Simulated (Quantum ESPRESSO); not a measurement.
# Angle-resolved view of the (001) face of hcp Zn (6-atom slab), part 5 of 5

Wanted: the bands by layer, the work function or ionisation potential, and valence spectra of the (001) face of hcp Zn (6-atom slab).

Quantum ESPRESSO 7.5; DFT, PBEsol, plane waves, ultrasoft GBRV pseudopotentials, scalar-relativistic.

So far, work function, upper face (eV): step 5 (planar potential and vacuum level) 4.21.

## (7) Other settings: self-consistent run: mixing_beta = 0.7, mixing_mode = "plain" and ecutwfc = 50

This step: DFT, PBEsol, plane waves, ultrasoft GBRV pseudopotentials, scalar-relativistic; changed: mixing_beta = 0.7, mixing_mode = "plain", ecutwfc = 50 (Quantum ESPRESSO 7.5).

Some settings are changed to see whether the read-outs move.

scf.in

```
&control
  calculation = 'scf'
  prefix = 'pes'
  outdir = './tmp'
  pseudo_dir = './pp'
  tprnfor = .true.
/
&system
  ibrav = 0
  nat = 6
  ntyp = 1
  ecutwfc = 50.0
  ecutrho = 250.0
  occupations = 'smearing'
  nbnd = 68
  smearing = 'fd'
  degauss = 0.00367
/
&electrons
  conv_thr = 3.6e-08
  mixing_beta = 0.7
  electron_maxstep = 120
  mixing_mode = 'plain'
  mixing_ndim = 4
/
ATOMIC_SPECIES
Zn 65.3800 zn_pbesol_v1.uspp.F.UPF
CELL_PARAMETERS angstrom
 2.670000120 0.000000000 0.000000000
 -1.335000060 2.312286850 0.000000000
 0.000000000 0.000000000 25.415002210
ATOMIC_POSITIONS crystal
Zn 0.333333330 0.666666670 0.733498320
Zn 0.666666670 0.333333330 0.640074750
Zn 0.333333330 0.666666670 0.548849100
Zn 0.666666670 0.333333330 0.451150900
Zn 0.333333330 0.666666670 0.359925250
Zn 0.666666670 0.333333330 0.266501680
K_POINTS automatic
18 18 1 0 0 0
```

On the command line:

```sh
> OMP_NUM_THREADS=1 mpirun -n 4 pw.x -nk 4 -in scf.in > scf.out
```

What it wrote:

```text
[banner, memory and clock lines left out]
Program PWSCF v.7.5 starts

          URL

     Message from routine setup:
     using ibrav=0 with symmetry is DISCOURAGED, use correct ibrav instead

     G-vector sticks info

     bravais-lattice index     =            0
     lattice parameter (alat)  =       5.0456  a.u.
     unit-cell volume          =    1058.8629 (a.u.)^3
     number of atoms/cell      =            6
     number of atomic types    =            1
     number of electrons       =       120.00
     number of Kohn-Sham states=           68
     kinetic-energy cutoff     =      50.0000  Ry
     charge density cutoff     =     250.0000  Ry
     scf convergence threshold =      3.6E-08
     mixing beta               =       0.7000
     number of iterations used =            4  plain     mixing
     Exchange-correlation= SLA  PW   PSX  PSC
                           (   1   4  10   8   0   0   0)

     celldm(1)=   5.045569  celldm(2)=   0.000000  celldm(3)=   0.000000
     celldm(4)=   0.000000  celldm(5)=   0.000000  celldm(6)=   0.000000

     crystal axes: (cart. coord. in units of alat)
               a(1) = (   1.000000   0.000000   0.000000 )
               a(2) = (  -0.500000   0.866025   0.000000 )
               a(3) = (   0.000000   0.000000   9.518727 )

     reciprocal axes: (cart. coord. in units 2 pi/alat)
               b(1) = (  1.000000  0.577351 -0.000000 )
               b(2) = (  0.000000  1.154701  0.000000 )
               b(3) = (  0.000000 -0.000000  0.105056 )

     PseudoPot. # 1 for Zn read from file:
     ./pp/zn_pbesol_v1.uspp.F.UPF
     Pseudo is Ultrasoft, Zval = 20.0
     Generated by new atomic code, or converted to UPF format
     Using radial grid of  943 points,  6 beta functions with:
                l(1) =   0
                l(2) =   0
                l(3) =   1
                l(4) =   1
                l(5) =   2
                l(6) =   2
     Q(r) pseudized with  8 coefficients,  rinner =    1.100   1.100   1.100
                                                       1.100   1.100

     atomic species   valence    mass     pseudopotential
     Zn               20.00    65.38000     Zn( 1.00)

     12 Sym. Ops., with inversion, found

   Cartesian axes

     site n.     atom                  positions (alat units)
         1        Zn     tau(   1) = (  -0.0000000   0.5773500   6.9819703  )
         2        Zn     tau(   2) = (   0.5000000   0.2886750   6.0926968  )
         3        Zn     tau(   3) = (  -0.0000000   0.5773500   5.2243447  )
         4        Zn     tau(   4) = (   0.5000000   0.2886750   4.2943822  )
         5        Zn     tau(   5) = (  -0.0000000   0.5773500   3.4260302  )
         6        Zn     tau(   6) = (   0.5000000   0.2886750   2.5367567  )

     number of k points=    37  Fermi-Dirac smearing, width (Ry)=  0.0037
                       cart. coord. in units 2pi/alat
        k(    1) = (   0.0000000   0.0000000   0.0000000), wk =   0.0061728
        k(    2) = (   0.0000000   0.0641501   0.0000000), wk =   0.0370370
        k(    3) = (   0.0000000   0.1283001   0.0000000), wk =   0.0370370
        k(    4) = (   0.0000000   0.1924502   0.0000000), wk =   0.0370370
        k(    5) = (   0.0000000   0.2566002   0.0000000), wk =   0.0370370
        k(    6) = (   0.0000000   0.3207503   0.0000000), wk =   0.0370370
        k(    7) = (   0.0000000   0.3849004   0.0000000), wk =   0.0370370
        k(    8) = (   0.0000000   0.4490504   0.0000000), wk =   0.0370370
        k(    9) = (   0.0000000   0.5132005   0.0000000), wk =   0.0370370
        k(   10) = (   0.0000000  -0.5773505   0.0000000), wk =   0.0185185
        k(   11) = (   0.0555556   0.0962251   0.0000000), wk =   0.0370370
        k(   12) = (   0.0555556   0.1603751   0.0000000), wk =   0.0740741
        k(   13) = (   0.0555556   0.2245252   0.0000000), wk =   0.0740741
        k(   14) = (   0.0555556   0.2886753   0.0000000), wk =   0.0740741
        k(   15) = (   0.0555556   0.3528253   0.0000000), wk =   0.0740741
        k(   16) = (   0.0555556   0.4169754   0.0000000), wk =   0.0740741
[...]
k(   30) = (   0.1666667   0.5452755   0.0000000), wk =   0.0740741
        k(   31) = (   0.2222222   0.3849004   0.0000000), wk =   0.0370370
        k(   32) = (   0.2222222   0.4490504   0.0000000), wk =   0.0740741
        k(   33) = (   0.2222222   0.5132005   0.0000000), wk =   0.0740741
        k(   34) = (   0.2222222   0.5773505   0.0000000), wk =   0.0370370
        k(   35) = (   0.2777778   0.4811254   0.0000000), wk =   0.0370370
        k(   36) = (   0.2777778   0.5452755   0.0000000), wk =   0.0740741
        k(   37) = (   0.3333333   0.5773505   0.0000000), wk =   0.0123457

     Dense  grid:    70693 G-vectors     FFT dimensions: (  25,  25, 243)

     Smooth grid:    50593 G-vectors     FFT dimensions: (  24,  24, 225)

     Initial potential from superposition of free atoms

     starting charge     119.9992, renormalised to     120.0000

     negative rho (up, down):  6.995E-05 0.000E+00
     Starting wfcs are   78 randomized atomic wfcs

     per-process dynamical memory:   118.8 Mb

     Self-consistent Calculation

     iteration #  1     ecut=    50.00 Ry     beta= 0.70
     Davidson diagonalization with overlap
     ethr =  1.00E-02,  avg # of iterations =  3.9

     Threshold (ethr) on eigenvalues was too large:
     Diagonalizing with lowered threshold

     Davidson diagonalization with overlap
     ethr =  1.81E-04,  avg # of iterations =  3.4

     negative rho (up, down):  2.215E-04 0.000E+00

     total energy              =   -2767.31326496 Ry
     estimated scf accuracy    <       0.21817157 Ry

     iteration #  2     ecut=    50.00 Ry     beta= 0.70
     Davidson diagonalization with overlap
     ethr =  1.82E-04,  avg # of iterations =  3.0

     negative rho (up, down):  2.574E-04 0.000E+00

     total energy              =   -2767.30322088 Ry
     estimated scf accuracy    <       0.52100716 Ry

     iteration #  3     ecut=    50.00 Ry     beta= 0.70
     Davidson diagonalization with overlap
     ethr =  1.82E-04,  avg # of iterations =  5.7

     negative rho (up, down):  2.570E-04 0.000E+00

     total energy              =   -2767.24093469 Ry
     estimated scf accuracy    <       3.19763269 Ry

     iteration #  4     ecut=    50.00 Ry     beta= 0.70
     Davidson diagonalization with overlap
     ethr =  1.82E-04,  avg # of iterations =  5.4

     negative rho (up, down):  2.648E-04 0.000E+00

     total energy              =   -2767.41854182 Ry
[...]
End of self-consistent calculation

          k = 0.0000 0.0000 0.0000 (  6337 PWs)   bands (ev):

  -120.3259-120.3259-120.3186-120.3182-120.0634-120.0634 -74.6441 -74.6430
   -74.6319 -74.6271 -74.6199 -74.6199 -74.6198 -74.6198 -74.6131 -74.6131
   -74.6123 -74.6123 -74.3865 -74.3864 -74.3554 -74.3554 -74.3554 -74.3554
    -4.5485  -4.1331  -3.2797  -2.8008  -2.5859  -2.5795  -1.8922  -1.8242
    -1.7220  -1.7220  -1.7191  -1.7191  -1.6969  -1.6969  -1.6675  -1.6675
    -1.6211  -1.4386  -1.4386  -1.4362  -1.4362  -1.3243  -1.3243  -1.2667
    -1.2667  -1.1598  -1.1598  -1.1232  -1.1159  -1.1159  -0.9445  -0.9445
    -0.9445  -0.9445   0.1830   2.0121   3.3350   5.8074   8.1105   9.6001
     9.8139  11.4009  11.5322  13.9752

          k = 0.0000 0.0642 0.0000 (  6341 PWs)   bands (ev):

  -120.3259-120.3259-120.3185-120.3181-120.0633-120.0633 -74.6440 -74.6429
   -74.6319 -74.6272 -74.6207 -74.6206 -74.6201 -74.6201 -74.6139 -74.6133
   -74.6132 -74.6125 -74.3864 -74.3863 -74.3562 -74.3562 -74.3556 -74.3556
    -4.4581  -4.0448  -3.1989  -2.7401  -2.5411  -2.5328  -1.8871  -1.8216
    -1.7357  -1.7314  -1.7131  -1.7015  -1.6980  -1.6794  -1.6772  -1.6476
    -1.6319  -1.4582  -1.4465  -1.4226  -1.4183  -1.3458  -1.3284  -1.3024
    -1.2699  -1.2465  -1.1778  -1.1613  -1.1154  -1.0132  -0.9628  -0.9465
    -0.9465  -0.8956   0.2885   2.0871   3.4588   5.8957   8.1925   9.6845
     9.9009  11.4867  11.6179  14.0624

          k = 0.0000 0.1283 0.0000 (  6348 PWs)   bands (ev):

  -120.3256-120.3256-120.3183-120.3179-120.0631-120.0631 -74.6436 -74.6425
   -74.6318 -74.6274 -74.6230 -74.6229 -74.6207 -74.6207 -74.6162 -74.6156
   -74.6139 -74.6131 -74.3861 -74.3861 -74.3586 -74.3586 -74.3562 -74.3562
[...]
10.1615  11.7434  11.8744  14.3224

          k = 0.0000 0.1925 0.0000 (  6342 PWs)   bands (ev):

  -120.3253-120.3253-120.3179-120.3176-120.0627-120.0627 -74.6428 -74.6419
[...]
10.5952  12.1674  12.2994  14.7452

          k = 0.0000 0.2566 0.0000 (  6346 PWs)   bands (ev):

  -120.3249-120.3248-120.3175-120.3172-120.0623-120.0623 -74.6419 -74.6413
[...]
11.2001  12.7431  12.8811  13.7692

          k = 0.0000 0.3208 0.0000 (  6340 PWs)   bands (ev):

  -120.3244-120.3244-120.3170-120.3167-120.0619-120.0619 -74.6410 -74.6407
[...]
11.6458  11.8863  11.9645  12.7815

          k = 0.0000 0.3849 0.0000 (  6328 PWs)   bands (ev):

  -120.3240-120.3240-120.3166-120.3163-120.0614-120.0614 -74.6413 -74.6411
[...]
10.5624  11.0405  11.5016  12.7415

          k = 0.0000 0.4491 0.0000 (  6322 PWs)   bands (ev):

  -120.3236-120.3236-120.3162-120.3160-120.0611-120.0611 -74.6447 -74.6445
[...]
9.3722  10.1770  10.7952  12.3181

          k = 0.0000 0.5132 0.0000 (  6350 PWs)   bands (ev):

  -120.3234-120.3234-120.3160-120.3158-120.0609-120.0609 -74.6470 -74.6469
[...]
8.8459   9.7248  10.2596  11.7707

          k = 0.0000-0.5774 0.0000 (  6308 PWs)   bands (ev):

  -120.3233-120.3233-120.3159-120.3158-120.0608-120.0608 -74.6478 -74.6477
[...]
8.3812   9.1512  10.3868  12.1290

          k = 0.0556 0.0962 0.0000 (  6327 PWs)   bands (ev):

  -120.3257-120.3257-120.3184-120.3180-120.0632-120.0632 -74.6437 -74.6426
[...]
10.0747  11.6580  11.7890  14.2361

          k = 0.0556 0.1604 0.0000 (  6347 PWs)   bands (ev):

  -120.3254-120.3254-120.3181-120.3177-120.0629-120.0629 -74.6431 -74.6421
[...]
10.4219  11.9987  12.1300  14.5795

          k = 0.0556 0.2245 0.0000 (  6355 PWs)   bands (ev):

  -120.3250-120.3250-120.3177-120.3173-120.0625-120.0625 -74.6423 -74.6415
[...]
10.9415  12.5025  12.6364  15.0309

          k = 0.0556 0.2887 0.0000 (  6333 PWs)   bands (ev):

  -120.3246-120.3246-120.3172-120.3169-120.0621-120.0620 -74.6413 -74.6409
[...]
11.6295  12.6439  12.9774  13.2536

          k = 0.0556 0.3528 0.0000 (  6343 PWs)   bands (ev):

  -120.3241-120.3241-120.3168-120.3165-120.0616-120.0616 -74.6407 -74.6405
[...]
10.8738  11.7434  12.0444  12.5167

          k = 0.0556 0.4170 0.0000 (  6308 PWs)   bands (ev):

  -120.3237-120.3237-120.3164-120.3162-120.0612-120.0612 -74.6429 -74.6427
[...]
9.6852  10.6472  11.3101  12.4541

          k = 0.0556 0.4811 0.0000 (  6324 PWs)   bands (ev):

[...]
k = 0.1667 0.5453 0.0000 (  6318 PWs)   bands (ev):

  -120.3232-120.3232-120.3157-120.3156-120.0607-120.0607 -74.6455 -74.6454
[...]
8.7598  10.1760  10.7856  11.2383

          k = 0.2222 0.3849 0.0000 (  6296 PWs)   bands (ev):

  -120.3236-120.3236-120.3162-120.3160-120.0611-120.0610 -74.6416 -74.6415
[...]
10.5091  10.8263  11.4966  11.6323

          k = 0.2222 0.4491 0.0000 (  6305 PWs)   bands (ev):

  -120.3233-120.3233-120.3159-120.3158-120.0608-120.0608 -74.6430 -74.6429
[...]
9.7731  10.2178  10.4447  11.0952

          k = 0.2222 0.5132 0.0000 (  6294 PWs)   bands (ev):

  -120.3231-120.3231-120.3157-120.3156-120.0606-120.0606 -74.6437 -74.6436
[...]
9.4848   9.8632  10.0239  10.7292

          k = 0.2222 0.5774 0.0000 (  6300 PWs)   bands (ev):

  -120.3231-120.3231-120.3156-120.3156-120.0606-120.0606 -74.6440 -74.6439
[...]
9.3249   9.5343   9.8513  10.1249

          k = 0.2778 0.4811 0.0000 (  6286 PWs)   bands (ev):

  -120.3231-120.3231-120.3157-120.3156-120.0606-120.0606 -74.6427 -74.6427
[...]
9.1491   9.3390  10.0811  10.2447

          k = 0.2778 0.5453 0.0000 (  6286 PWs)   bands (ev):

  -120.3230-120.3230-120.3156-120.3155-120.0605-120.0605 -74.6421 -74.6421
[...]
5.6803   5.9760   6.4033   6.5194   7.5944   7.6464   7.9366   8.3875
     8.4390   9.1257   9.5932   9.8267

          k = 0.3333 0.5774 0.0000 (  6234 PWs)   bands (ev):

  -120.3230-120.3230-120.3155-120.3155-120.0605-120.0605 -74.6400 -74.6400
   -74.6394 -74.6394 -74.6385 -74.6385 -74.6325 -74.6314 -74.6314 -74.6314
   -74.6278 -74.6278 -74.3832 -74.3832 -74.3748 -74.3748 -74.3748 -74.3747
    -2.1093  -2.0302  -2.0155  -2.0155  -1.9671  -1.9671  -1.8298  -1.8298
    -1.8232  -1.8093  -1.8071  -1.7012  -1.7012  -1.5741  -1.5741  -1.5066
    -1.4601  -1.3906  -1.3651  -1.3651  -1.3611  -1.3563  -1.2213  -1.1864
    -1.1466  -1.1466  -1.0600  -1.0600  -0.9952  -0.9952   5.8480   5.8480
     6.0563   6.2106   6.2106   6.5455   7.0750   7.0750   7.5205   8.4321
     8.4574   8.4574   9.7291   9.7292

     the Fermi energy is     6.0185 ev

!    total energy              =   -2767.41926219 Ry
     estimated scf accuracy    <          5.9E-09 Ry
     smearing contrib. (-TS)   =      -0.00060952 Ry
     internal energy E=F+TS    =   -2767.41865267 Ry

     The total energy is F=E-TS. E is the sum of the following terms:
     one-electron contribution =  -15168.82813261 Ry
     hartree contribution      =    7594.59989217 Ry
     xc contribution           =    -250.24621607 Ry
     ewald contribution        =    5057.05580385 Ry

     convergence has been achieved in  12 iterations

     Forces acting on atoms (cartesian axes, Ry/au):

     atom    1 type  1   force =     0.00000000    0.00000000   -0.00091948
     atom    2 type  1   force =     0.00000000   -0.00000000    0.00054730
     atom    3 type  1   force =     0.00000000   -0.00000000   -0.01001406
     atom    4 type  1   force =    -0.00000000    0.00000000    0.01001406
     atom    5 type  1   force =    -0.00000000   -0.00000000   -0.00054730
     atom    6 type  1   force =     0.00000000    0.00000000    0.00091948

     Total force =     0.014243     Total SCF correction =     0.000824

     XML data file, charge density, pseudopotentials, collected wavefunctions

                                        0.00s GPU  (     507 calls)
```

The job ended after 3 min (4 MPI ranks of Intel Xeon at 2.50GHz (Skylake/Cascade Lake), shared host; 12 min of CPU time).

This step gave:

```
free energy : -37652.6572 eV
```

Against step 4 (now cutoff 680.3 eV, other density grid and other mixing), the free energy moves by -19.4 meV an atom.

## (8) Other settings: planar potential: mixing_beta = 0.7, mixing_mode = "plain" and ecutwfc = 50

pp.x writes the bare plus Hartree potential and average.x takes its planar mean, whose flat part in the vacuum is the vacuum level.

pp.in

```
&inputpp
  prefix = 'pes'
  outdir = './tmp'
  filplot = 'v.dat'
  plot_num = 11
/
```

average.in

```
1
v.dat
1.0
400
3
3.779
```

On the command line:

```sh
> OMP_NUM_THREADS=1 pp.x -in pp.in > pp.out
> OMP_NUM_THREADS=1 average.x < average.in > average.out
```

What it wrote:

```text
[banner, memory and clock lines left out]
Program POST-PROC v.7.5 starts

          URL

     ./tmp/pes.save/

     IMPORTANT: XC functional enforced from input :
     Exchange-correlation= PBESOL
                           (   1   4  10   8   0   0   0)
     Any further DFT definition will be discarded
     Please, verify this is what you really want

     G-vector sticks info

     negative rho (up, down):  2.809E-04 0.000E+00

     Calling punch_plot, plot_num =  11
     Writing data to file  v.dat
     Message from routine chdens:
     namelist plot not found or invalid, exiting
```

Run time: 3.8 s. Hardware: 1 MPI rank.

This step gave:

```
work function, upper face : 4.204 eV
work function, lower face : 4.204 eV
```

The planar mean, electrostatic potential oscillates, so the rows of the table below give means over windows of 2.38 Å about each position, cut where the curve ends. Its maxima inside the range that stand out by 2 % of the span (Å: eV): 7.9: 0.376, 10.3: 0.0399, 12.7: 0.894, 15.1: 0.0399, 17.5: 0.376. Its minima: 6.8: -14.9, 9.1: -15.2, 11.4: -15.2, 14.0: -15.2, 16.3: -15.2, 18.6: -14.9.

From the Fermi level. The planar mean, electrostatic potential by z; means over each step:

```
z (Å)  planar mean, electrostatic potential (eV)
 1.19                                       4.20
 3.57                                       4.17
 5.95                                      -4.05
 8.33                                      -6.81
10.71                                      -7.18
13.09                                      -6.19
15.47                                      -7.20
17.85                                      -6.72
20.23                                       1.60
22.61                                       4.20
24.99                                       4.20
```

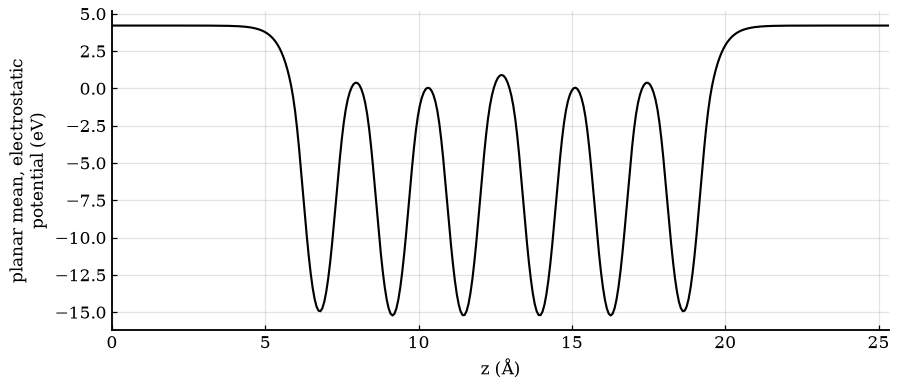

Planar mean, electrostatic potential against z.

## (9) Summary of results

| Property | Result |
| --- | --- |
| work function | 4.21 eV |

What this shows: The Fermi level of the (001) face of hcp Zn (6-atom slab) lies 4.21 eV below the vacuum. Only the strongest levels a point were stored, too few to count surface states. Small or evenly spaced maxima in the DOS and spectra can be ripples of the k-mesh or the slab's few quantum-well levels. The slab's own atoms span 11.9 Å, so bulk bands appear as a few quantum-well levels, and states of the two faces can mix.

[Logs are printed without paths, hosts, clocks, repeated set-up lines and the standing remarks that a program may print on its own settings, such as how far it seeks lower states.]

[Hosts, paths, dates, database ids (printed as entryN), source tags and the programs' standing remarks are cut or masked in the printed files.]

[Maps of the electrostatic potential energy from the unnamed code leave out the sawtooth potential of an applied field or a dipole correction, so their vacuum need not be flat; work functions include it.]
